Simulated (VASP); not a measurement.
## Which magnetic order does CeSb take?

Aim: compare collinear orders of CeSb. The start is a cell from a database of measured crystal structures.

Method: PBE, DFT+U (Ce f 6 eV), spin-polarised, from parallel moments; plane waves and PAW (Ce, Sb), in the first sound run; inputs show where later runs differ, in VASP 6.6.1.

The database entry behind the starting cell differs from later determinations by our own check (about 0.3 % short), so it need not match the best structure at ambient conditions.

### Step 1. Set-up

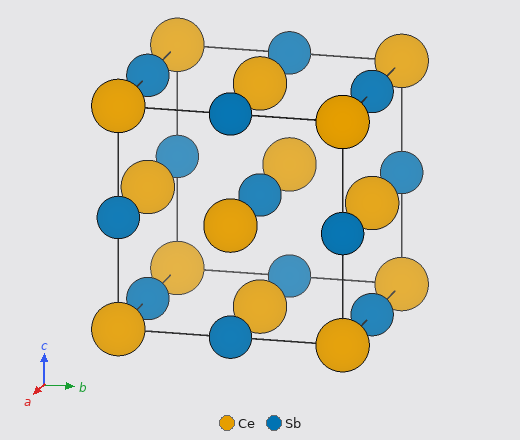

Start, viewed slightly off an axis; cerium orange, antimony blue. This picture shows the conventional cell, with its axes. Some periodic images of atoms are drawn too.

Coordinates:

```cif
data_structure
_symmetry_space_group_name_H-M 'Fm-3m'
_symmetry_Int_Tables_number 225
_cell_length_a 6.3990
_cell_length_b 6.3990
_cell_length_c 6.3990
_cell_angle_alpha 90.000
_cell_angle_beta 90.000
_cell_angle_gamma 90.000
_cell_volume 262.02
loop_
_atom_site_label
_atom_site_type_symbol
_atom_site_symmetry_multiplicity
_atom_site_Wyckoff_symbol
_atom_site_fract_x
_atom_site_fract_y
_atom_site_fract_z
_atom_site_occupancy
Ce1 Ce 4 a 0.00000 0.00000 0.00000 1
Sb1 Sb 4 b 0.50000 0.00000 0.00000 1
```

### Step 2. Magnetic order, 2 atoms, start order ferro

Each run starts from other signs of the moments at the same geometry and cutoff; gentle mixing helps it keep them. Any wave vector in a name is a fraction of the reciprocal vectors of the first cell as typed.

The input, INCAR:

```
SYSTEM = CeSb
PREC = Accurate
ENCUT = 350
EDIFF = 1E-06
NELM = 150
ISMEAR = -1
SIGMA = 0.1
LREAL = .FALSE.
ALGO = Normal
GGA = PE
NBANDS = 16
ISPIN = 2
MAGMOM = 1 0
LDAU = .TRUE.
LDAUTYPE = 2
LDAUL = 3 -1
LDAUU = 6 0
LDAUJ = 0 0
LDAUPRINT = 1
LASPH = .TRUE.
LMAXMIX = 6
AMIX = 0.2
BMIX = 1E-04
AMIX_MAG = 0.8
BMIX_MAG = 1E-04
LORBIT = 11
LWAVE = .FALSE.
LCHARG = .TRUE.
KPAR = 4
```

The input, POSCAR:

```
CeSb
1.0
    0.0000000000      3.1995000000      3.1995000000
    3.1995000000      0.0000000000      3.1995000000
    3.1995000000      3.1995000000      0.0000000000
Ce Sb
1 1
Direct
    0.0000000000      0.0000000000      0.0000000000
    0.5000000000      0.5000000000      0.5000000000
```

The input, KPOINTS:

```
Automatic mesh
0
Gamma
12 12 12
0 0 0
```

The projector-augmented-wave data sets are Ce and Sb (PBE family, release 64).

Launch:

```console
$ mpirun -np 4 vasp_std
```

What it wrote:

```text
[banner, memory and clock lines left out]
running    4 mpi-ranks, on    1 nodes
 distrk:  each k-point on    1 cores,    4 groups
 distr:  one band on    1 cores,    1 groups

 POSCAR found type information on POSCAR CeSb
 POSCAR found :  2 types and       2 ions
 LDA part: xc-table for (Slater+PW92), standard interpolation
 POSCAR, INCAR and KPOINTS ok, starting setup
 FFT: planning ... GRIDC
 FFT: planning ... GRID_SOFT
 FFT: planning ... GRID
 WAVECAR not read
 entering main loop
       N       E                     dE             d eps       ncg     rms          rms(c)
DAV:   1     0.125248972637E+03    0.12525E+03   -0.49756E+03  4608   0.787E+02
DAV:   2     0.389810594847E+00   -0.12486E+03   -0.11627E+03  6056   0.171E+02
DAV:   3    -0.107860487710E+02   -0.11176E+02   -0.10985E+02  6088   0.701E+01
DAV:   4    -0.112578366488E+02   -0.47179E+00   -0.47022E+00  7616   0.142E+01
DAV:   5    -0.112818889553E+02   -0.24052E-01   -0.24044E-01  6224   0.276E+00    0.853E+00
DAV:   6    -0.980702833670E+01    0.14749E+01   -0.49911E+00  7896   0.113E+01    0.329E+00
DAV:   7    -0.984680201615E+01   -0.39774E-01   -0.43694E-01  7800   0.307E+00    0.282E+00
DAV:   8    -0.989486856982E+01   -0.48067E-01   -0.48718E-01  6944   0.392E+00    0.208E+00
DAV:   9    -0.101082526400E+02   -0.21338E+00   -0.10102E+00  7352   0.335E+00    0.336E+00
DAV:  10    -0.101294716907E+02   -0.21219E-01   -0.39399E-02  7608   0.153E+00    0.300E+00
DAV:  11    -0.100769955441E+02    0.52476E-01   -0.79009E-02  7920   0.212E+00    0.169E+00
DAV:  12    -0.100854643151E+02   -0.84688E-02   -0.21170E-01  8168   0.332E+00    0.633E-01
DAV:  13    -0.100847172519E+02    0.74706E-03   -0.10669E-02  6824   0.686E-01    0.349E-01
DAV:  14    -0.100844418484E+02    0.27540E-03   -0.79590E-04  7496   0.214E-01    0.251E-01
DAV:  15    -0.100845980630E+02   -0.15621E-03   -0.21652E-03  7192   0.212E-01    0.102E-01
DAV:  16    -0.100851552676E+02   -0.55720E-03   -0.90252E-04  7824   0.213E-01    0.469E-02
DAV:  17    -0.100852624890E+02   -0.10722E-03   -0.54908E-05  7784   0.574E-02    0.333E-02
DAV:  18    -0.100852763121E+02   -0.13823E-04   -0.30009E-05  7864   0.456E-02    0.159E-02
DAV:  19    -0.100852732500E+02    0.30621E-05   -0.77357E-05  8240   0.683E-02    0.182E-02
DAV:  20    -0.100852781560E+02   -0.49060E-05   -0.11576E-05  7856   0.297E-02    0.736E-03
DAV:  21    -0.100852779109E+02    0.24514E-06   -0.23105E-06  6120   0.123E-02
   1 F= -.10085278E+02 E0= -.10006128E+02  d E =-.158300E+00  mag=     0.8230
```

It took 83 s on 4 MPI ranks of Intel Xeon Platinum 8488C (Sapphire Rapids), shared host; peak memory 0.92 GiB; 5.4 min of CPU time.

The logs omit lines about the potential files and the build; timing stands in the text.

OUTCAR, selected parts (step 2):

```text
ion  position               nearest neighbor table
   1  0.000  0.000  0.000-   2 3.20   2 3.20   2 3.20   2 3.20   2 3.20   2 3.20
   2  0.500  0.500  0.500-   1 3.20   1 3.20   1 3.20   1 3.20   1 3.20   1 3.20

  LATTYP: Found a face centered cubic cell.
 ALAT       =     6.3990000000

 Subroutine GETGRP returns: Found 48 space group operations
 (whereof 48 operations were pure point group operations)

The static configuration has the point symmetry O_h .

 Found     72 irreducible k-points:

   k-points           NKPTS =     72   k-points in BZ     NKDIM =     72   number of bands    NBANDS=     16

   dimension x,y,z NGX =    28 NGY =   28 NGZ =   28
   dimension x,y,z NGXF=    56 NGYF=   56 NGZF=   56

   ENCUT  =  350.0 eV  25.72 Ry    5.07 a.u.   6.90  6.90  6.90*2*pi/ulx,y,z

   NELECT =      17.0000    total number of electrons

 k-points in reciprocal lattice and weights: Automatic mesh
   0.00000000  0.00000000  0.00000000       0.001
   0.08333333  0.00000000  0.00000000       0.005
   0.16666667  0.00000000  0.00000000       0.005
   0.25000000  0.00000000  0.00000000       0.005
   0.33333333  0.00000000  0.00000000       0.005
   0.41666667  0.00000000  0.00000000       0.005
   0.50000000  0.00000000  0.00000000       0.002
   0.08333333  0.08333333  0.00000000       0.003
   0.16666667  0.08333333  0.00000000       0.014
[...]
-0.33333333  0.50000000  0.16666667       0.007
  -0.25000000  0.50000000  0.25000000       0.003

atom =   1  type =  1  l = 3

 onsite density matrix

spin component  1

  0.1671 -0.0000  0.1258  0.0000 -0.0000 -0.0000 -0.0000
 -0.0000  0.0027  0.0000  0.0000 -0.0000 -0.0000 -0.0000
  0.1258  0.0000  0.1022 -0.0000  0.0000  0.0000 -0.0000
  0.0000  0.0000 -0.0000  0.2646 -0.0000  0.0000 -0.0000
 -0.0000 -0.0000  0.0000 -0.0000  0.1022 -0.0000 -0.1258
 -0.0000 -0.0000  0.0000  0.0000 -0.0000  0.0047 -0.0000
 -0.0000 -0.0000 -0.0000 -0.0000 -0.1258 -0.0000  0.1671

spin component  2

  0.0076 -0.0000  0.0026  0.0000 -0.0000 -0.0000 -0.0000
 -0.0000  0.0009  0.0000 -0.0000 -0.0000 -0.0000  0.0000
  0.0026  0.0000  0.0062 -0.0000  0.0000  0.0000 -0.0000
  0.0000 -0.0000 -0.0000  0.0096 -0.0000  0.0000 -0.0000
 -0.0000 -0.0000  0.0000 -0.0000  0.0062 -0.0000 -0.0026
 -0.0000 -0.0000  0.0000  0.0000 -0.0000  0.0042 -0.0000
 -0.0000  0.0000 -0.0000 -0.0000 -0.0026 -0.0000  0.0076

 occupancies and eigenvectors

  o =  0.0009  v =  0.0000  0.0000  0.0000  0.0000  0.0000  0.0000  0.0000 -0.0000  1.0000 -0.0000 -0.0000 -0.0000  0.0000 -0.0000      0.0000  0.0000  0.0000  0.0000  0.0000  0.0000  0.0000  0.0000  0.0000  0.0000  0.0000  0.0000  0.0000  0.0000
  o =  0.0027  v =  0.0000 -1.0000  0.0000  0.0000 -0.0000 -0.0000 -0.0000  0.0000  0.0000  0.0000  0.0000  0.0000  0.0000  0.0000      0.0000  0.0000  0.0000  0.0000  0.0000  0.0000  0.0000  0.0000  0.0000  0.0000  0.0000  0.0000  0.0000  0.0000
  o =  0.0042  v =  0.0000  0.0000  0.0000  0.0000  0.0000  0.0000  0.0000 -0.0006  0.0000  0.0008  0.0000 -0.0012 -1.0000 -0.0009      0.0000  0.0000  0.0000  0.0000  0.0000  0.0000  0.0000  0.0000  0.0000  0.0000  0.0000  0.0000  0.0000  0.0000
  o =  0.0042  v =  0.0000  0.0000  0.0000  0.0000  0.0000  0.0000  0.0000  0.0037  0.0000 -0.0047 -0.0000  0.7906 -0.0015  0.6124      0.0000  0.0000  0.0000  0.0000  0.0000  0.0000  0.0000  0.0000  0.0000  0.0000  0.0000  0.0000  0.0000  0.0000
  o =  0.0042  v =  0.0000  0.0000  0.0000  0.0000  0.0000  0.0000  0.0000  0.6124  0.0000 -0.7906 -0.0000 -0.0047 -0.0010 -0.0037      0.0000  0.0000  0.0000  0.0000  0.0000  0.0000  0.0000  0.0000  0.0000  0.0000  0.0000  0.0000  0.0000  0.0000
  o =  0.0047  v =  0.0000 -0.0000  0.0000 -0.0000 -0.0202  0.9997 -0.0157  0.0000  0.0000  0.0000  0.0000  0.0000  0.0000  0.0000      0.0000  0.0000  0.0000  0.0000  0.0000  0.0000  0.0000  0.0000  0.0000  0.0000  0.0000  0.0000  0.0000  0.0000
  o =  0.0047  v =  0.0000 -0.0000  0.0000 -0.0000  0.7903  0.0256  0.6122  0.0000  0.0000  0.0000  0.0000  0.0000  0.0000  0.0000      0.0000  0.0000  0.0000  0.0000  0.0000  0.0000  0.0000  0.0000  0.0000  0.0000  0.0000  0.0000  0.0000  0.0000
  o =  0.0047  v =  0.6124  0.0000 -0.7906 -0.0000  0.0000  0.0000  0.0000  0.0000  0.0000  0.0000  0.0000  0.0000  0.0000  0.0000      0.0000  0.0000  0.0000  0.0000  0.0000  0.0000  0.0000  0.0000  0.0000  0.0000  0.0000  0.0000  0.0000  0.0000
  o =  0.0096  v =  0.0000  0.0000  0.0000  0.0000  0.0000  0.0000  0.0000  0.0053  0.0000  0.0041 -0.0107 -0.6123 -0.0000  0.7905      0.0000  0.0000  0.0000  0.0000  0.0000  0.0000  0.0000  0.0000  0.0000  0.0000  0.0000  0.0000  0.0000  0.0000
  o =  0.0096  v =  0.0000  0.0000  0.0000  0.0000  0.0000  0.0000  0.0000 -0.7906  0.0000 -0.6124  0.0010 -0.0041  0.0000  0.0053      0.0000  0.0000  0.0000  0.0000  0.0000  0.0000  0.0000  0.0000  0.0000  0.0000  0.0000  0.0000  0.0000  0.0000
  o =  0.0096  v =  0.0000  0.0000  0.0000  0.0000  0.0000  0.0000  0.0000  0.0008  0.0000  0.0007  0.9999 -0.0065  0.0000  0.0084      0.0000  0.0000  0.0000  0.0000  0.0000  0.0000  0.0000  0.0000  0.0000  0.0000  0.0000  0.0000  0.0000  0.0000
  o =  0.2646  v =  0.0000  0.0000 -0.0000 -0.9024 -0.2638 -0.0000  0.3406  0.0000  0.0000  0.0000  0.0000  0.0000  0.0000  0.0000      0.0000  0.0000  0.0000  0.0000  0.0000  0.0000  0.0000  0.0000  0.0000  0.0000  0.0000  0.0000  0.0000  0.0000
  o =  0.2646  v = -0.7906  0.0000 -0.6124 -0.0000  0.0000  0.0000  0.0000  0.0000  0.0000  0.0000  0.0000  0.0000  0.0000  0.0000      0.0000  0.0000  0.0000  0.0000  0.0000  0.0000  0.0000  0.0000  0.0000  0.0000  0.0000  0.0000  0.0000  0.0000
  o =  0.2646  v =  0.0000 -0.0000 -0.0000  0.4308 -0.5526 -0.0000  0.7134  0.0000  0.0000  0.0000  0.0000  0.0000  0.0000  0.0000      0.0000  0.0000  0.0000  0.0000  0.0000  0.0000  0.0000  0.0000  0.0000  0.0000  0.0000  0.0000  0.0000  0.0000

 average (electrostatic) potential at core
       1 -78.7667       2 -85.1362

 E-fermi :   6.8126

 spin component 1
 k-point     1 :       0.0000    0.0000    0.0000
  band No.  band energies     occupation
    ...
      4     -11.5591      1.00000
      5      -2.8067      1.00000
      6       6.0799      0.99934
      7       6.0799      0.99934
      8       6.0799      0.99934
      9       7.2919      0.00822
     10       7.2919      0.00822
     11       7.2919      0.00822
     12       7.9183      0.00002
     13       7.9183      0.00002
    ...

 k-point     2 :       0.0833    0.0000    0.0000
  band No.  band energies     occupation
    ...
      4     -11.5598      1.00000
      5      -2.7314      1.00000
      6       5.8269      0.99995
      7       5.9376      0.99984
      8       5.9376      0.99984
      9       7.1137      0.04696
     10       7.2749      0.00973
     11       7.2749      0.00973
     12       7.5990      0.00038
     13       7.5990      0.00038
    ...

 k-point     3 :       0.1667    0.0000    0.0000
  band No.  band energies     occupation
    ...
      4     -11.5619      1.00000
      5      -2.5177      1.00000
      6       5.1394      1.00000
      7       5.5703      1.00000
      8       5.5703      1.00000
      9       6.9309      0.23468
     10       7.1171      0.04546
     11       7.1171      0.04546
     12       7.6928      0.00015
     13       7.6928      0.00015
    ...

 k-point     4 :       0.2500    0.0000    0.0000
  band No.  band energies     occupation
    ...
      4     -11.5647      1.00000
      5      -2.2026      1.00000
      6       4.3116      1.00000
      7       5.1480      1.00000
      8       5.1480      1.00000
      9       6.8614      0.38040
     10       7.0191      0.11261
     11       7.0191      0.11261
     12       7.9907      0.00001
     13       7.9907      0.00001
    ...

 k-point     5 :       0.3333    0.0000    0.0000
  band No.  band energies     occupation
    ...
      4     -11.5675      1.00000
      5      -1.8492      1.00000
      6       3.5642      1.00000
      7       4.7988      1.00000
      8       4.7988      1.00000
      9       6.8484      0.41146
     10       6.9758      0.16369
     11       6.9758      0.16368
     12       8.2938      0.00000
     13       8.3024      0.00000
    ...

 k-point     6 :       0.4167    0.0000    0.0000
  band No.  band energies     occupation
    ...
      4     -11.5695      1.00000
      5      -1.5530      1.00000
      6       3.0307      1.00000
      7       4.5762      1.00000
      8       4.5762      1.00000
      9       6.8555      0.39454
     10       6.9570      0.19093
     11       6.9570      0.19092
     12       8.3830      0.00000
     13       8.4720      0.00000
    ...

  Total       -0.2824894     -0.2824894     -0.2824894      0.0000000      0.0000000     -0.0000000
  in kB       -6.9093366     -6.9093366     -6.9093366      0.0000000      0.0000000     -0.0000000
  external PRESSURE =      -6.9093366 kB  Pullay stress =       0.0000000 kB

  energy-cutoff  :      350.00
  volume of cell :       65.51
      direct lattice vectors                 reciprocal lattice vectors
     0.000000000  3.199500000  3.199500000    -0.156274418  0.156274418  0.156274418
     3.199500000  0.000000000  3.199500000     0.156274418 -0.156274418  0.156274418
     3.199500000  3.199500000  0.000000000     0.156274418  0.156274418 -0.156274418

 POSITION                                       TOTAL-FORCE (eV/Angst)
 -----------------------------------------------------------------------------------
      0.00000      0.00000      0.00000        -0.000000      0.000000     -0.000000
      3.19950      3.19950      3.19950         0.000000     -0.000000      0.000000
 -----------------------------------------------------------------------------------
    total drift:                               -0.000000      0.000000      0.000000

  FREE ENERGIE OF THE ION-ELECTRON SYSTEM (eV)
  ---------------------------------------------------
  free  energy   TOTEN  =       -10.0852779109 eV

  energy  without entropy=       -9.9269775089  energy(sigma->0) =      -10.00612771

 total charge
# of ion       s       p       d       f       tot
--------------------------------------------------
    1        1.993   5.722   0.873   0.851   9.438
    2        1.123   1.406   0.016   0.000   2.546
--------------------------------------------------
tot          3.116   7.128   0.890   0.851  11.984

 magnetization (x)
# of ion       s       p       d       f       tot
--------------------------------------------------
    1       -0.003  -0.006   0.036   0.767   0.794
    2       -0.003  -0.026   0.002   0.000  -0.027
--------------------------------------------------
tot         -0.006  -0.032   0.038   0.767   0.767

[... 6 further parts left out ...]
```

The cell holds one magnetic atom, so no antiferromagnetic order fits into it. DFT+U on an f shell has many metastable occupations, and no search among them was made.

Numbers from this step:

```yaml
electronic_cycles: 21
electrons: 17
free_energy_toten: -10.09 eV
energy_at_zero_smearing: -10.01 eV
fermi_energy: 6.813 eV
moment_of_the_cell_from_the_last_line_of_the_log: 0.82 μB
metallic: yes
```

Spin moment in the PAW sphere by atom:

```csv
atom,spin moment in the PAW sphere (μB)
Ce1,0.794
Sb2,-0.027
```

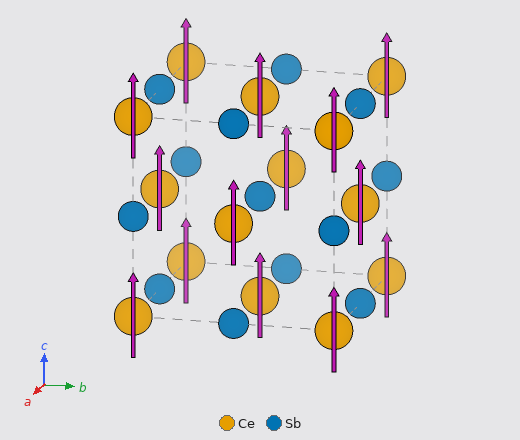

Spin moment in the PAW sphere as arrows, the longest 0.794 μB. Up and down stand for the sign. Arrows give size and sign along the axis of quantisation, drawn up and down the page. Some periodic images of atoms are drawn too.

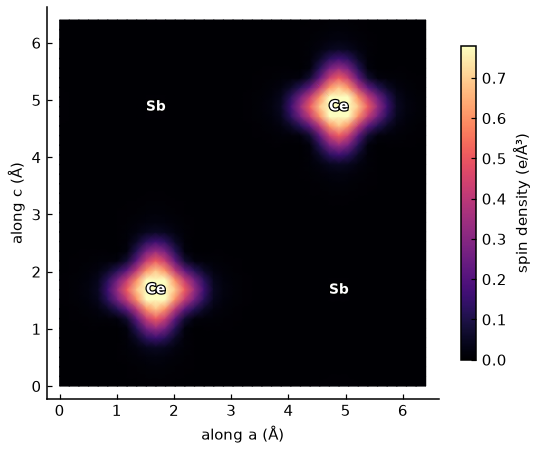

Spin density in the ac plane of the conventional cell at fractional y = 0.000, with atoms of Ce and Sb within 0.2 Å of it. The map starts off the cell's origin, so that atoms lie inside it.

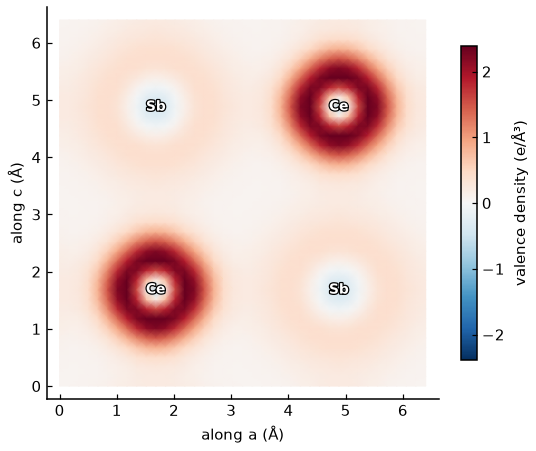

Valence density in the ac plane of the conventional cell at fractional y = 0.000, with atoms of Ce and Sb within 0.2 Å of it. It is the smooth field of the valence electrons, not physical close to the nuclei. The map starts off the cell's origin, so that atoms lie inside it.

The largest moment at the end is 0.79 μB, and the moments of the cell sum to 0.82 μB.

[end of part 1 of 3]

[Lines on the potential files, build, host, timing and source positions are cut from VASP's logs without a mark.]

[Logs are printed without paths, hosts, clocks, repeated set-up lines and the standing remarks that a program may print on its own settings, such as how far it seeks lower states.]

[Hosts, paths, dates, database ids (printed as entryN), source tags and the programs' standing remarks are cut or masked in the printed files.]

[Runs that stopped without an error message from VASP are left out.]

[In band tables of VASP the shares of atoms and orbitals are scaled to a sum of 1 inside the atoms' spheres.]
